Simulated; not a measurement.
# SrAl2S4 (Cccm):V_S (site 1), thermodynamic levels from a 56-atom cell, part 2 of 2

Charge states of V_S (site 1) in SrAl2S4 (Cccm), set against the band edges. Model: a cell of 56 host atoms with 1 S taken out.

Place-levels on PBEsol runs: charge-transition levels and formation energies with image-charge correction and potential alignment at the atomic sites.

So far. Step 3 (place-levels, PBEsol): Under PBEsol the gap is 3.80 eV, (+2/+1) 1.21, (+1/0) 1.34, (0/−1) 3.45 eV.

## 5. place-levels, LDA

Level of this step: place-levels on LDA runs: charge-transition levels and formation energies with image-charge correction and potential alignment at the atomic sites.

LDA on the same structure is run to see how far the result rests on the functional, though not on the errors that semilocal functionals share; the sampling changes too, to one point at (¼, ¼, ¼), so differences hold both changes.

File qm1_M1.lda/input.yaml:

```yaml
crystal:
  checkpoint: "../qm1_M1.relax.run"
  host: checkpoint
total_charge: -1
basis:
  ecutwfc: 420
  xc_grid: 2
hamiltonian:
  xc: lda
kpoints:
  mp_grid: { grid: [1, 1, 1], shift: [0.25, 0.25, 0.25] }
magnetization:
  spin_polarized: true
  initial_magnetization: 1
  spin_locking: { lock_magnetization: hard }
scf:
  occupations: { method: fermi_dirac, width: 0.01 }
  max_iter: 100
output:
  forces: true
  eigenvalues: true
  charged_corrections:
    epsilon: [5.15, 4.65, 4.64]
    static_epsilon: [9.32, 8.46, 7.92]
    defect_position: [0.323636, 0.676364, 0.591067]
checkpoint:
  write: "../qm1_M1.lda.run"
  compress: false
  write_wavefunctions: false
  write_every: 100000
```

It took 45 s on 4 threads of Arm Neoverse V1, shared host; peak memory 2.8 GiB.

File levels.lda.yaml:

```yaml
host:
  run: host.lda.run
  levels_from: { run: edges.lda.run }
states: [qm1_M1.lda.run, q0.lda.run, qp1_M1.lda.run, qp2.lda.run]
geometry_from:
  qm1_M1.lda.run: qm1_M1.relax.run
  q0.lda.run: q0.relax.run
  qp1_M1.lda.run: qp1_M1.relax.run
  qp2.lda.run: qp2.relax.run
  host.lda.run: host.relax.run
chemical_potentials:
  S:
    energy: -869.479588
    dataset: "<sha256 of the dataset>"
```

The run is started by

```bash
$ dft place-levels levels.lda.yaml -- --threads 4 --pin off --max-ram 7536MiB
```

Numbers of over 12 decimals in the logs are rounded to 6 here.

Output:

```text
(+2/+1) 1.313 eV above the valence edge, 2.358 eV under the conduction edge; not on the lower envelope
(+1/0) 1.285 eV above the valence edge, 2.386 eV under the conduction edge; not on the lower envelope
(0/-1) 3.451 eV above the valence edge, 0.220 eV under the conduction edge
[...]
formation energy of charge +2: +1.088 eV with the Fermi level at the valence edge
formation energy of charge +1: +2.401 eV with the Fermi level at the valence edge
formation energy of charge 0: +3.686 eV with the Fermi level at the valence edge
formation energy of charge -1: +7.138 eV with the Fermi level at the valence edge
  edges by lda of host.levels_from (edges.lda.run), its mesh sampled to repeats of 31.24 Å (the valence edge +0.118 eV and the conduction edge -0.170 eV from those of the host's own run), gap 3.672 eV; the host is sampled to repeats of 11.94 Å
[... the lines on each state left out ...]
```

The job ended after 0.26 s (4 threads).

Under LDA the gap is 3.67 eV, (+2/+1) 1.31, (+1/0) 1.29, (0/−1) 3.45 eV; the steps are inverted, so the lowest state changes at (+2/0) 1.30 eV.

## 6. A changed set-up

The levels are placed again with one choice changed, to see how much they rest on it.

levels.try0.yaml is levels.point.yaml with these lines changed:

```diff
-static_epsilon: [9.32, 8.46, 7.92]
+static_epsilon: [5.15, 4.65, 4.64]
```

The run is started by

```bash
$ dft place-levels levels.try0.yaml -- --threads 4 --pin off --max-ram 7536MiB
```

Output:

```text
(+2/+1) 0.874 eV above the valence edge, 2.926 eV under the conduction edge
(+1/0) 1.228 eV above the valence edge, 2.572 eV under the conduction edge
(0/-1) 3.563 eV above the valence edge, 0.237 eV under the conduction edge
formation energy of charge +2: +1.454 eV with the Fermi level at the valence edge
formation energy of charge +1: +2.328 eV with the Fermi level at the valence edge
formation energy of charge 0: +3.556 eV with the Fermi level at the valence edge
formation energy of charge -1: +7.120 eV with the Fermi level at the valence edge
vertical -1 to 0: no energy, since no alignment is typed
vertical +1 to 0: no energy, since no alignment is typed
vertical +2 to 0: no energy, since no alignment is typed
[...]
[... the lines on each state left out ...]
```

Run time: 0.45 s. Hardware: 4 threads of Arm Neoverse V1, shared host.

The change: the electronic dielectric constant for relaxed ions.

Levels in eV above the valence top; the changed ones are not the defect's:

|  | gap (eV) | (+2/+1) | (+1/0) | (0/−1) |
| --- | --- | --- | --- | --- |
| changed | 3.80 | 0.87 | 1.23 | 3.56 |
| as set up | 3.80 | 1.21 | 1.34 | 3.45 |

The largest shift is 0.34 eV.

## 7. The ladder

Levels between neighbouring charges, in eV above each run's own valence top:

|  | gap (eV) | (+2/+1) | (+1/0) | (0/−1) | CPU time a state at this stage (restarts are quicker than cold starts) |
| --- | --- | --- | --- | --- | --- |
| PBEsol, 2×2×2 shifted mesh | 3.80 | 1.21 | 1.34 | 3.45 | 8.5 min |
| LDA on PBEsol structures, (¼, ¼, ¼) | 3.67 | 1.31 | 1.29 | 3.45 | 2 min |

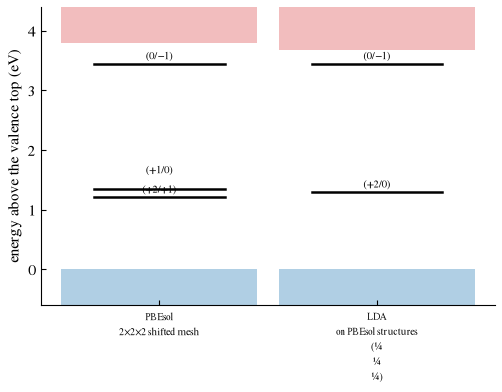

Levels between stable charges at each rung, each against its own band edges (shaded).

## 8. Outcome

```
gap of the host                                                             : 3.80 eV (PBEsol)
level (plus 2/plus 1)                                                       : 1.21 eV above the valence top
level (plus 1/0)                                                            : 1.34 eV above the valence top
level (0/minus 1)                                                           : 3.45 eV above the valence top
lowest of the charges placed, just above the valence top (0.02 eV)          : +2
lowest of the charges placed, just below the conduction bottom (0.02 eV)    : −1
lowest formation energy at mid-gap of the charges run, elemental references : 3.56 eV
```

Of the charges placed (−1, 0, +1 and +2), the lowest changes at 1.21 eV (+2/+1), 1.34 eV (+1/0) and 3.45 eV (0/−1) above the valence top, in a gap of 3.80 eV. (0/−1) lies nearer to a band edge than the share of the finite-size correction in it (0.35 eV), and that correction holds for a localised charge alone. Charges above +2 and below −1 were not placed, so these runs say nothing of levels that involve them. States placed: +2 at 0 μB; +1 at 1 μB; 0 at 0 μB; −1 at 1 μB. Other spin states or structures, where not listed, weren't placed. Going from one point at (¼, ¼, ¼) to a 2×2×2 shifted mesh moves the levels that carry no band-filling term by up to 0.02 eV and formation energies against the elements by up to 0.03 eV. The program doubts the alignment of potentials for at least one state, a sign that the cell is small. What this leaves open: PBEsol makes the gap too small and tends to spread out bound carriers.

[Logs are printed without paths, hosts, clocks, repeated set-up lines and the standing remarks that a program may print on its own settings, such as how far it seeks lower states.]

[Hosts, paths, dates, database ids (printed as entryN), source tags and the programs' standing remarks are cut or masked in the printed files.]

[Where a table of states has a column of steps, it counts the stored structures, which are thinned; the runs took as many ionic steps or more.]

[A defect's name tells the site on which it was built; relaxed atoms can leave that site.]

[For some hosts the program warned that the k-mesh of the response run may be too coarse for force constants and the static dielectric constant; such warnings are not shown here.]
